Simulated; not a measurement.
# In2S3: complex band structure, part 2 of 3

Aim: the decay constants that govern tunnelling through In2S3.

PBE DFT, plane waves, PAW files (the session's first sound run).

So far, gap on path (eV): step 2 (band edges) 0.855.

## Step 5: Band edges under strain, k-mesh 6×6×6, strain -0.04

This step: PBE DFT, plane waves, PAW files.

The edges again under strain -0.04, with the ions at fixed fractions.

Input file input.yaml:

```yaml
crystal:
  lattice:
    - [5.3616047232, 0.0, 0.0]
    - [0.0, 3.81001536, 0.0]
    - [2.6808023616, 1.90500768, 5.8014364512]
  atoms:
    - { symbol: In, position: [0.1652594, 0.15688033, 0.68623934] }
    - { symbol: In, position: [0.85149874, 0.84311967, 0.31376066] }
    - { symbol: S, position: [0.89402006, 0.662563545, 0.67487291] }
    - { symbol: S, position: [0.56889297, 0.337436455, 0.32512709] }
    - { symbol: S, position: [0.27032784, 0.0, 0.0] }
kpoints:
  mp_grid: { grid: [6, 6, 6] }
  band_path: { path: [VBM, CBM], npoints: 30 }
scf:
  occupations: { method: fixed }
hamiltonian:
  xc: pbe
output:
  eigenvalues: true
```

Started as:

```bash
> dft run input.yaml --threads 2 --pin off --max-ram 4096MiB --backend cpu --events-out ev --progress --plain --runs-dir out
```

Numbers of over 12 decimals in the logs are rounded to 6 here.

Output:

```text
[...]
Crystal: 5 atoms, lattice volume = 118.511 Å³
Basis set: ecut = 420 eV, 2297 PW (Γ)
Bands: 27, of which v1, the nominal top of the filled ones, is band 22 counted from 1 (21 counted from 0)
Symmetry: 4 space group operations
[...]
k-points: 46 of 216 (time reversal used)
[...]
SCF iter   1: F=—  HF=-13903.911349 eV  |F-HF|=—  |Δ(HF+E_count)|=         —  Δρ=9.15e-4  dr2=1.26e-3  ethr=1.77e-3  ⟨swp⟩=4.9  Hψ=4727  notcnv=0  defer=121
[...]
SCF iter   6: F=-13903.911932 eV  HF=-13903.911932 eV  |F-HF|=1.01e-8  |Δ(HF+E_count)|=   1.46e-7  Δρ=3.62e-6  dr2=2.22e-8  ethr=2.27e-10  ⟨swp⟩=8.6  Hψ=4845  notcnv=0
SCF 1 converged in 6 iterations: F = -13903.911932 eV  dr2 = 2.22e-8
[...]
NSCF: frozen V_eff on 46 k-points
[...]
SCF converged after 6 iterations
Free energy (F): -13903.911932 eV
[...]
Internal energy: -13903.911932 eV  (E = F + TS)
E sigma→0 (E₀):  -13903.911932 eV
Fermi energy:    6.704256 eV
[...]
--- Band table (eV; the first three rows and the last of 46) ---
  k-point 0: bands = [... 18 lower, 4.7414, 5.8638, 5.9696, 6.6287, 7.9816, 9.8448, 11.0349, 11.7163, ... 1 higher]
  k-point 1: bands = [... 18 lower, 4.8248, 5.3708, 5.8035, 6.6466, 8.3799, 9.7016, 10.7955, 11.7777, ... 1 higher]
  k-point 2: bands = [... 18 lower, 4.5804, 4.9621, 5.3487, 6.6844, 8.9777, 9.3811, 9.9670, 11.7689, ... 1 higher]
  k-point 45: bands = [... 18 lower, 4.0131, 4.7284, 5.1586, 5.7103, 9.4724, 10.3723, 11.4356, 11.7398, ... 1 higher]
```

Elapsed: 41 s, on 2 threads of Arm Neoverse N1, shared host; peak memory 0.38 GiB; 80 s of CPU time.

Numbers from this step:

* free energy: -13903.9119 eV
* Fermi energy: 6.704 eV
* gap on the k-mesh: 1.277 eV
* gap on path: 1.277 eV, by band count; negative where bands overlap
* direct gap on path: 1.353 eV
* edge places on path: 0, 0.5415 1/A along the path

Electronic bands along the path, in eV, zero at the Fermi level (highest filled level under fixed occupations); v1 is the highest filled band, c1 the lowest empty one:

| point | v4 | v3 | v2 | v1 | c1 | c2 | c3 | c4 |
| --- | --- | --- | --- | --- | --- | --- | --- | --- |
| VBM | -1.96 | -1.94 | -1.68 | 0.00 | 2.37 | 2.65 | 2.86 | 4.94 |
| CBM | -1.96 | -0.84 | -0.73 | -0.08 | 1.28 | 3.14 | 4.33 | 5.01 |

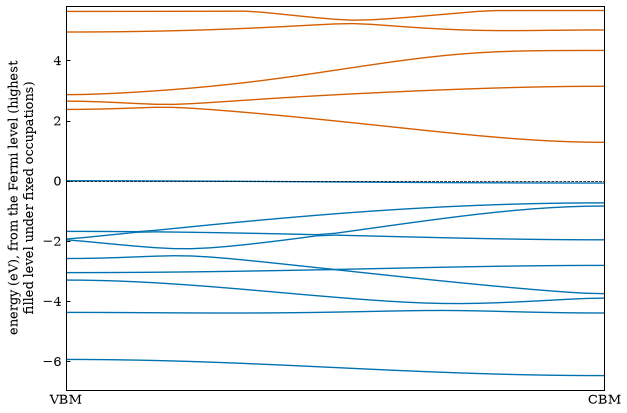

Electronic bands along the path; lines of filled and empty bands in two colours.

The searched edges give 1.28 eV, as on the mesh.

## Step 6: Complex bands under strain, strain -0.04

This step: PBE DFT, plane waves, PAW files; complex bands by layer matching along the plane's normal.

The complex bands of the strained cell.

Edit input.yaml of step 5 so:

```diff
@@ -13,3 +13,2 @@
   mp_grid: { grid: [6, 6, 6] }
-  band_path: { path: [VBM, CBM], npoints: 30 }
 scf:
@@ -20 +19,6 @@
   eigenvalues: true
+  transmission:
+    leads: [[0, 0]]
+    kpoints: [[0.0, 0.0], [0.5, 0.0]]
+    e_range: [-1.0, 2.28]
+    de: 0.07
```

Output:

```text
[...]
Crystal: 5 atoms, lattice volume = 118.511 Å³
Basis set: ecut = 420 eV, 2297 PW (Γ)
Bands: 27, of which v1, the nominal top of the filled ones, is band 22 counted from 1 (21 counted from 0)
Symmetry: 4 space group operations
[...]
k-points: 46 of 216 (time reversal used)
[...]
SCF iter   1: F=—  HF=-13903.911349 eV  |F-HF|=—  |Δ(HF+E_count)|=         —  Δρ=9.15e-4  dr2=1.26e-3  ethr=1.77e-3  ⟨swp⟩=4.9  Hψ=4727  notcnv=0  defer=121
[...]
SCF iter   6: F=-13903.911932 eV  HF=-13903.911932 eV  |F-HF|=1.01e-8  |Δ(HF+E_count)|=   1.46e-7  Δρ=3.62e-6  dr2=2.22e-8  ethr=2.27e-10  ⟨swp⟩=8.6  Hψ=4845  notcnv=0
SCF 1 converged in 6 iterations: F = -13903.911932 eV  dr2 = 2.22e-8
[...]
transmission: 8 of 16 steps passed
transmission: 16 of 16 steps passed
SCF converged after 6 iterations
Free energy (F): -13903.911932 eV
[...]
Internal energy: -13903.911932 eV  (E = F + TS)
E sigma→0 (E₀):  -13903.911932 eV
Fermi energy:    6.704256 eV
[...]
--- Band table (eV; the first three rows and the last of 46) ---
  k-point 0: bands = [... 18 lower, 4.7414, 5.8638, 5.9696, 6.6287, 7.9816, 9.8448, 11.0349, 11.7163, ... 1 higher]
  k-point 1: bands = [... 18 lower, 4.8248, 5.3708, 5.8035, 6.6466, 8.3799, 9.7016, 10.7955, 11.7777, ... 1 higher]
  k-point 2: bands = [... 18 lower, 4.5804, 4.9621, 5.3487, 6.6844, 8.9777, 9.3811, 9.9670, 11.7689, ... 1 higher]
  k-point 45: bands = [... 18 lower, 4.0131, 4.7284, 5.1586, 5.7103, 9.4724, 10.3723, 11.4356, 11.7398, ... 1 higher]
--- Transmission ---
  basis      : 173 plane waves across, 8 finite elements along
  points     : 2, as listed
[...]
crystal 0  : S3In2, at the sites [0, 0], period 5.8014 Å: whole cells are its period
[...]
channels       : 0.000000e0 a spin
[...]
slowest decay  : 0.1594 /Å at (0.0000, 0.0000)
```

Elapsed: 43 s, on 2 threads; peak memory 0.58 GiB; 82 s of CPU time.

This step gave:

| Item | Value |
| --- | --- |
| level to which the leads are filled | 0.6387 eV from the Fermi level |
| decay constant at the filling level, zone centre | 0.1594 Å⁻¹ |
| decay constant at the filling level, slowest listed point | 0.1594 Å⁻¹ |

K parallel (0, 0); values up to 1.5 1/Å, a degenerate pair printed once or twice; energies at which all values exceed this have no row. Im kz of the slowest decaying states against energy, zero at the highest filled level on the SCF mesh:

| energy (eV) | decay 1 (Å⁻¹) | decay 2 (Å⁻¹) | decay 3 (Å⁻¹) | decay 4 (Å⁻¹) |
| --- | --- | --- | --- | --- |
| -1.0000 | 0.291 | 0.527 | 0.895 | 1.08 |
| -0.7200 | 0.0536 | 0.0763 | 0.296 | 0.624 |
| -0.5100 | 0.121 | 0.205 | 0.297 | 0.658 |
| -0.2300 | 0.151 | 0.297 | 0.305 | 0.433 |
| -0.0200 | 0.163 | 0.294 | 0.361 | 0.820 |
| 0.2600 | 0.169 | 0.288 | 0.426 | 0.436 |
| 0.4700 | 0.165 | 0.282 | 0.470 | 0.509 |
| 0.7500 | 0.150 | 0.271 | 0.530 | 0.564 |
| 1.0300 | 0.114 | 0.256 | 0.598 | 0.600 |
| 1.2400 | 0.0473 | 0.242 | 0.621 | 0.687 |
| 1.5200 | 0.219 | 0.643 | 0.729 | 0.785 |
| 1.7300 | 0.197 | 0.657 | 0.712 | 0.742 |
| 2.0100 | 0.156 | 0.673 | 0.682 | 0.685 |

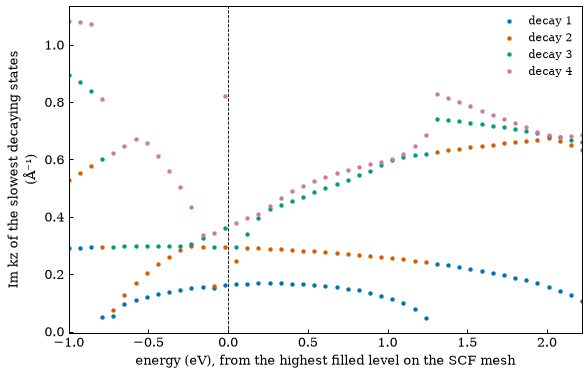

Im kz of the slowest decaying states against energy.

K parallel (0.5, 0); values up to 1.5 1/Å, a degenerate pair printed once or twice; energies at which all values exceed this have no row. Table of Im kz of the slowest decaying states by energy, zero at the highest filled level on the SCF mesh:

| energy (eV) | decay 1 (Å⁻¹) | decay 2 (Å⁻¹) | decay 3 (Å⁻¹) | decay 4 (Å⁻¹) |
| --- | --- | --- | --- | --- |
| -1.0000 | 0.342 | 0.367 | 0.616 | 1.35 |
| -0.7200 | 0.348 | 0.420 | 0.587 | 1.32 |
| -0.5100 | 0.351 | 0.443 | 0.538 | 1.30 |
| -0.2300 | 0.353 | 0.400 | 0.461 | 1.27 |
| -0.0200 | 0.353 | 0.468 | 0.550 | 1.25 |
| 0.2600 | 0.352 | 0.468 | 0.612 | 1.22 |
| 0.4700 | 0.350 | 0.464 | 0.637 | 1.20 |
| 0.7500 | 0.345 | 0.452 | 0.658 | 1.16 |
| 1.0300 | 0.338 | 0.432 | 0.670 | 1.13 |
| 1.2400 | 0.332 | 0.412 | 0.676 | 1.10 |
| 1.5200 | 0.323 | 0.375 | 0.678 | 1.07 |
| 1.7300 | 0.315 | 0.337 | 0.677 | 1.04 |
| 2.0100 | 0.258 | 0.305 | 0.674 | 1.000 |

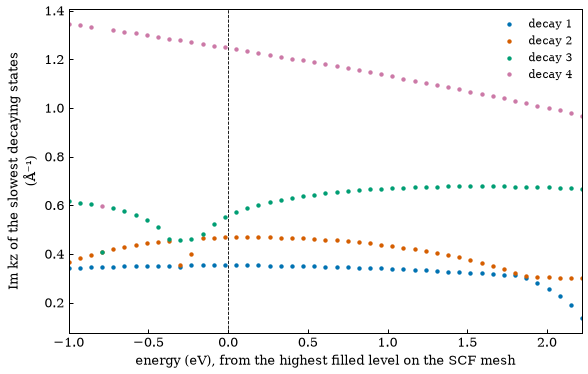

Im kz of the slowest decaying states, plotted against energy.

At the listed wavevectors the last open channel is at -0.02 eV and the next at +1.31 eV on the grid. At +0.61 eV, the grid energy nearest the filling level (the middle of the gap on the SCF mesh), the slowest state at the listed wavevectors decays with κ = 0.159 Å⁻¹, its amplitude falling by e over 6.3 Å; the first such run, plane (010), gave 0.135 Å⁻¹.

## Step 7: Band edges under strain, k-mesh 6×6×6, strain -0.02

This step: PBE DFT, plane waves, PAW files.

The edges again under strain -0.02, with the ions at fixed fractions.

Input file input.yaml:

```yaml
crystal:
  lattice:
    - [5.4733048216, 0.0, 0.0]
    - [0.0, 3.88939068, 0.0]
    - [2.7366524108, 1.94469534, 5.9222997106]
  atoms:
    - { symbol: In, position: [0.1652594, 0.15688033, 0.68623934] }
    - { symbol: In, position: [0.85149874, 0.84311967, 0.31376066] }
    - { symbol: S, position: [0.89402006, 0.662563545, 0.67487291] }
    - { symbol: S, position: [0.56889297, 0.337436455, 0.32512709] }
    - { symbol: S, position: [0.27032784, 0.0, 0.0] }
kpoints:
  mp_grid: { grid: [6, 6, 6] }
  band_path: { path: [VBM, CBM], npoints: 30 }
scf:
  occupations: { method: fixed }
hamiltonian:
  xc: pbe
output:
  eigenvalues: true
```

Output:

```text
[...]
Crystal: 5 atoms, lattice volume = 126.073 Å³
Basis set: ecut = 420 eV, 2501 PW (Γ)
Bands: 27, of which v1, the nominal top of the filled ones, is band 22 counted from 1 (21 counted from 0)
Symmetry: 4 space group operations
[...]
k-points: 46 of 216 (time reversal used)
[...]
SCF iter   1: F=—  HF=-13904.326078 eV  |F-HF|=—  |Δ(HF+E_count)|=         —  Δρ=8.44e-4  dr2=1.31e-3  ethr=1.77e-3  ⟨swp⟩=5.0  Hψ=4696  notcnv=0  defer=126
[...]
SCF iter   6: F=-13904.327088 eV  HF=-13904.327088 eV  |F-HF|=1.21e-8  |Δ(HF+E_count)|=   1.76e-7  Δρ=3.54e-6  dr2=2.17e-8  ethr=2.27e-10  ⟨swp⟩=8.2  Hψ=4723  notcnv=0
SCF 1 converged in 6 iterations: F = -13904.327088 eV  dr2 = 2.17e-8
[...]
SCF converged after 6 iterations
Free energy (F): -13904.327088 eV
[...]
Internal energy: -13904.327088 eV  (E = F + TS)
E sigma→0 (E₀):  -13904.327088 eV
Fermi energy:    5.949185 eV
[...]
--- Band table (eV; the first three rows and the last of 46) ---
  k-point 0: bands = [... 18 lower, 4.0523, 5.0864, 5.1845, 5.8768, 7.0034, 9.0040, 10.2745, 10.7105, ... 1 higher]
  k-point 1: bands = [... 18 lower, 4.1230, 4.6321, 5.0373, 5.8941, 7.3857, 8.8893, 9.8793, 10.9518, ... 1 higher]
  k-point 2: bands = [... 18 lower, 3.9294, 4.2401, 4.6315, 5.9303, 7.9664, 8.6324, 9.0345, 10.8605, ... 1 higher]
  k-point 45: bands = [... 18 lower, 3.4012, 4.0648, 4.4634, 5.0306, 8.4946, 9.3614, 10.6023, 10.9413, ... 1 higher]
```

Wall time 44 s (2 threads); peak memory 0.39 GiB.

This step gave:

```yaml
free_energy: -13904.3271 eV
fermi_energy: 5.949 eV
gap_on_the_k_mesh: 1.054 eV
gap_on_path: 1.054 eV, by band count; negative where bands overlap
direct_gap_on_path: 1.127 eV
edge_places_on_path: 0, 0.5305 1/A along the path
```

Electronic bands along the path, in eV, zero at the Fermi level (highest filled level under fixed occupations); v1 is the highest filled band, c1 the lowest empty one:

| point | v4 | v3 | v2 | v1 | c1 | c2 | c3 | c4 |
| --- | --- | --- | --- | --- | --- | --- | --- | --- |
| VBM | -1.86 | -1.85 | -1.66 | 0.00 | 2.36 | 2.44 | 2.68 | 4.79 |
| CBM | -1.90 | -0.86 | -0.76 | -0.07 | 1.05 | 3.05 | 4.33 | 4.76 |

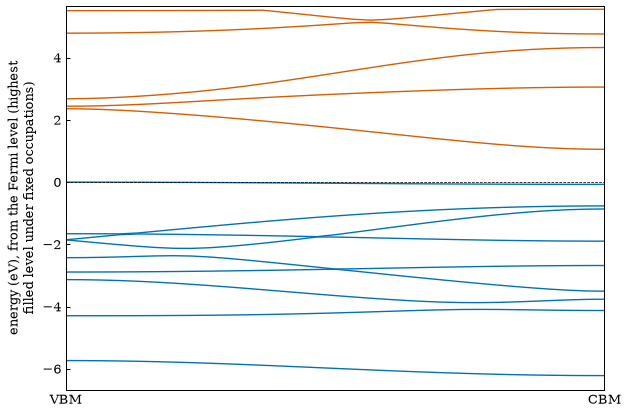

Electronic bands along the path; lines of filled and empty bands in two colours.

The searched edges give 1.05 eV, as on the mesh.

Between step 5 and this run (strain -0.02) the value for the gap on path moves from 1.28 eV to 1.05 eV. That is -112 meV per 1 % of strain between these two points.

## Step 8: Complex bands under strain, strain -0.02

This step: PBE DFT, plane waves, PAW files; complex bands by layer matching along the plane's normal.

The complex bands of the strained cell.

Edit input.yaml of step 7 so:

```diff
@@ -13,3 +13,2 @@
   mp_grid: { grid: [6, 6, 6] }
-  band_path: { path: [VBM, CBM], npoints: 30 }
 scf:
@@ -20 +19,6 @@
   eigenvalues: true
+  transmission:
+    leads: [[0, 0]]
+    kpoints: [[0.0, 0.0], [0.5, 0.0]]
+    e_range: [-1.0, 2.05]
+    de: 0.06
```

Output:

```text
[...]
Crystal: 5 atoms, lattice volume = 126.073 Å³
Basis set: ecut = 420 eV, 2501 PW (Γ)
Bands: 27, of which v1, the nominal top of the filled ones, is band 22 counted from 1 (21 counted from 0)
Symmetry: 4 space group operations
[...]
k-points: 46 of 216 (time reversal used)
[...]
SCF iter   1: F=—  HF=-13904.326078 eV  |F-HF|=—  |Δ(HF+E_count)|=         —  Δρ=8.44e-4  dr2=1.31e-3  ethr=1.77e-3  ⟨swp⟩=5.0  Hψ=4696  notcnv=0  defer=126
[...]
SCF iter   6: F=-13904.327088 eV  HF=-13904.327088 eV  |F-HF|=1.21e-8  |Δ(HF+E_count)|=   1.76e-7  Δρ=3.54e-6  dr2=2.17e-8  ethr=2.27e-10  ⟨swp⟩=8.2  Hψ=4723  notcnv=0
SCF 1 converged in 6 iterations: F = -13904.327088 eV  dr2 = 2.17e-8
[...]
transmission: 8 of 16 steps passed
transmission: 16 of 16 steps passed
SCF converged after 6 iterations
Free energy (F): -13904.327088 eV
[...]
Internal energy: -13904.327088 eV  (E = F + TS)
E sigma→0 (E₀):  -13904.327088 eV
Fermi energy:    5.949185 eV
[...]
--- Band table (eV; the first three rows and the last of 46) ---
  k-point 0: bands = [... 18 lower, 4.0523, 5.0864, 5.1845, 5.8768, 7.0034, 9.0040, 10.2745, 10.7105, ... 1 higher]
  k-point 1: bands = [... 18 lower, 4.1230, 4.6321, 5.0373, 5.8941, 7.3857, 8.8893, 9.8793, 10.9518, ... 1 higher]
  k-point 2: bands = [... 18 lower, 3.9294, 4.2401, 4.6315, 5.9303, 7.9664, 8.6324, 9.0345, 10.8605, ... 1 higher]
  k-point 45: bands = [... 18 lower, 3.4012, 4.0648, 4.4634, 5.0306, 8.4946, 9.3614, 10.6023, 10.9413, ... 1 higher]
--- Transmission ---
  basis      : 191 plane waves across, 8 finite elements along
  points     : 2, as listed
[...]
crystal 0  : S3In2, at the sites [0, 0], period 5.9223 Å: whole cells are its period
[...]
channels       : 0.000000e0 a spin
[...]
slowest decay  : 0.1492 /Å at (0.0000, 0.0000)
```

Elapsed: 49 s, on 2 threads; peak memory 0.6 GiB.

This step gave:

```yaml
level_to_which_the_leads_are_filled: 0.5271 eV from the Fermi level
decay_constant_at_the_filling_level_zone_centre: 0.1492 Å⁻¹
decay_constant_at_the_filling_level_slowest_listed_point: 0.1492 Å⁻¹
```

K parallel (0, 0); values up to 1.5 1/Å, a degenerate pair printed once or twice; energies at which all values exceed this have no row. Im kz of the slowest decaying states against energy, zero at the highest filled level on the SCF mesh:

| energy (eV) | decay 1 (Å⁻¹) | decay 2 (Å⁻¹) | decay 3 (Å⁻¹) | decay 4 (Å⁻¹) |
| --- | --- | --- | --- | --- |
| -1.0000 | 0.291 | 0.543 | 0.883 | 1.08 |
| -0.7600 | 0.0316 | 0.0716 | 0.297 | 0.632 |
| -0.5200 | 0.123 | 0.223 | 0.300 | 0.650 |
| -0.2200 | 0.151 | 0.300 | 0.330 | 0.418 |
| 0.0200 | 0.161 | 0.165 | 0.298 | 0.396 |
| 0.2600 | 0.160 | 0.293 | 0.438 | 0.454 |
| 0.5000 | 0.149 | 0.286 | 0.511 | 0.520 |
| 0.7400 | 0.124 | 0.277 | 0.567 | 0.573 |
| 0.9800 | 0.0658 | 0.265 | 0.599 | 0.667 |
| 1.2200 | 0.250 | 0.624 | 0.731 | 0.860 |
| 1.5200 | 0.227 | 0.649 | 0.709 | 0.807 |
| 1.7600 | 0.203 | 0.665 | 0.685 | 0.766 |
| 2.0000 | 0.171 | 0.654 | 0.680 | 0.731 |

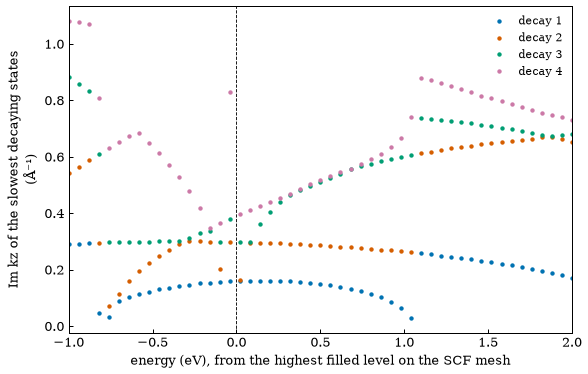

Im kz of the slowest decaying states against energy.

K parallel (0.5, 0); values up to 1.5 1/Å, a degenerate pair printed once or twice; energies at which all values exceed this have no row. Table of Im kz of the slowest decaying states by energy, zero at the highest filled level on the SCF mesh:

| energy (eV) | decay 1 (Å⁻¹) | decay 2 (Å⁻¹) | decay 3 (Å⁻¹) | decay 4 (Å⁻¹) |
| --- | --- | --- | --- | --- |
| -1.0000 | 0.336 | 0.360 | 0.626 | 1.34 |
| -0.7600 | 0.344 | 0.408 | 0.607 | 1.32 |
| -0.5200 | 0.349 | 0.437 | 0.563 | 1.30 |
| -0.2200 | 0.339 | 0.353 | 0.455 | 1.27 |
| 0.0200 | 0.354 | 0.461 | 0.562 | 1.24 |
| 0.2600 | 0.353 | 0.460 | 0.615 | 1.22 |
| 0.5000 | 0.350 | 0.453 | 0.645 | 1.19 |
| 0.7400 | 0.346 | 0.440 | 0.663 | 1.16 |
| 0.9800 | 0.341 | 0.421 | 0.674 | 1.13 |
| 1.2200 | 0.334 | 0.394 | 0.681 | 1.10 |
| 1.5200 | 0.324 | 0.344 | 0.684 | 1.06 |
| 1.7600 | 0.280 | 0.317 | 0.682 | 1.03 |
| 2.0000 | 0.152 | 0.313 | 0.679 | 0.998 |

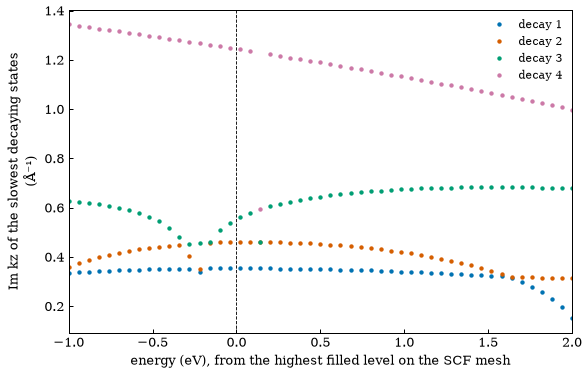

Im kz of the slowest decaying states, plotted against energy.

At the listed wavevectors the last open channel is at -0.04 eV and the next at +1.10 eV on the grid. At +0.50 eV, the grid energy nearest the filling level (the middle of the gap on the SCF mesh), the slowest state at the listed wavevectors decays with κ = 0.149 Å⁻¹, its amplitude falling by e over 6.7 Å; the first such run, plane (010), gave 0.135 Å⁻¹.

## Step 9: Band edges under strain, k-mesh 6×6×6, strain 0.02

This step: PBE DFT, plane waves, PAW files.

The edges again under strain +0.02, with the ions at fixed fractions.

Input file input.yaml:

```yaml
crystal:
  lattice:
    - [5.6967050184, 0.0, 0.0]
    - [0.0, 4.04814132, 0.0]
    - [2.8483525092, 2.02407066, 6.1640262294]
  atoms:
    - { symbol: In, position: [0.1652594, 0.15688033, 0.68623934] }
    - { symbol: In, position: [0.85149874, 0.84311967, 0.31376066] }
    - { symbol: S, position: [0.89402006, 0.662563545, 0.67487291] }
    - { symbol: S, position: [0.56889297, 0.337436455, 0.32512709] }
    - { symbol: S, position: [0.27032784, 0.0, 0.0] }
kpoints:
  mp_grid: { grid: [6, 6, 6] }
  band_path: { path: [VBM, CBM], npoints: 30 }
scf:
  occupations: { method: fixed }
hamiltonian:
  xc: pbe
output:
  eigenvalues: true
```

Output:

```text
[...]
Crystal: 5 atoms, lattice volume = 142.149 Å³
Basis set: ecut = 420 eV, 2771 PW (Γ)
Bands: 27, of which v1, the nominal top of the filled ones, is band 22 counted from 1 (21 counted from 0)
Symmetry: 4 space group operations
[...]
k-points: 46 of 216 (time reversal used)
[...]
--- Band table (eV; the first three rows and the last of 46) ---
  k-point 0: bands = [... 18 lower, 2.8493, 3.7335, 3.8127, 4.5510, 5.2919, 7.3990, 8.8939, 8.9852, ... 1 higher]
  k-point 1: bands = [... 18 lower, 2.9010, 3.3543, 3.6958, 4.5663, 5.6356, 7.3127, 8.2931, 9.4688, ... 1 higher]
  k-point 2: bands = [... 18 lower, 2.8017, 2.9878, 3.3693, 4.5977, 6.1581, 7.1020, 7.5167, 9.2628, ... 1 higher]
  k-point 45: bands = [... 18 lower, 2.3281, 2.9043, 3.2380, 3.8343, 6.7257, 7.5110, 9.1168, 9.4921, ... 1 higher]
[key lines of the parts left out:]
SCF converged after 6 iterations
Free energy (F): -13904.518700 eV
Fermi energy:    4.613885 eV
```

Wall time 52 s (2 threads); peak memory 0.41 GiB.

The searched edges give 0.678 eV, as on the mesh.

Between step 5 and this run (strain 0.02) the value for the gap on path moves from 1.28 eV to 0.678 eV. That is -99.9 meV per 1 % of strain between these two points.

(Continued in part 3 of 3.)

[Logs are printed without paths, hosts, clocks, repeated set-up lines and the standing remarks that a program may print on its own settings, such as how far it seeks lower states.]

[Hosts, paths, dates, database ids (printed as entryN), source tags and the programs' standing remarks are cut or masked in the printed files.]
